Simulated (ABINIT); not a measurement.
# Band structure of LiF

LiF in the hexagonal space group P6₃mc, with a = 3.061 Å and c = 4.807 Å. The plot shows bands calculated in ABINIT with the LDA functional (a plane-wave cutoff of 980 eV). Dots are the computed points. Zero is the top of the valence band.

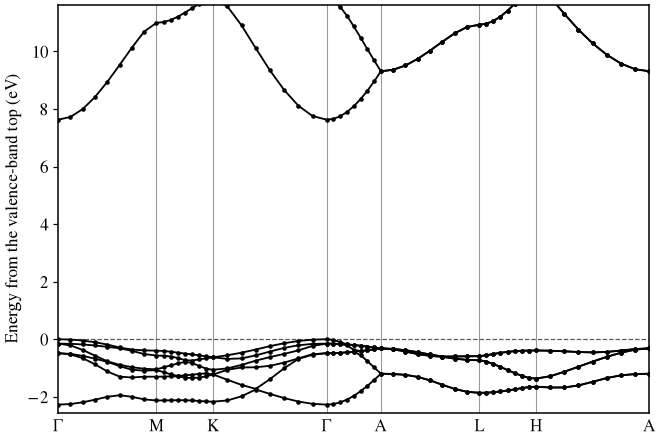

Both band edges lie at Γ on this path. The smallest gap on the path, 7.63 eV, is a vertical one to within 0.01 eV. The uppermost set of filled bands, six in number, spans 2.3 eV on these lines. Gaps from LDA tend to fall short of measured ones, often by a third or more. This is not the usual form of LiF, which has the space group Fm3̄m.

| point | highest filled (eV) | lowest empty (eV) | difference (eV) |
| --- | --- | --- | --- |
| Γ | 0.00 | 7.63 | 7.63 |
| M | −0.40 | 10.99 | 11.39 |
| K | −0.63 | 11.81 | 12.44 |
| A | −0.32 | 9.31 | 9.63 |
| L | −0.59 | 10.93 | 11.52 |
| H | −0.39 | 12.26 | 12.65 |

Some of these levels lie outside the frame of the plot.

Measured cost of this study's runs, whether or not they are used above (ABINIT, LDA, LiF, 4 atoms, cutoff 36 Ha), all on 4 MPI ranks of Intel Xeon Platinum 8375C at 2.90GHz (Ice Lake), shared host:

| run | k-mesh | wall time |
| --- | --- | --- |
| SCF | 6×6×4 | 8.3 s |
| bands | – | 11 s |

Each time is that of one step. Some steps read the files of earlier runs, which need not all be listed here.
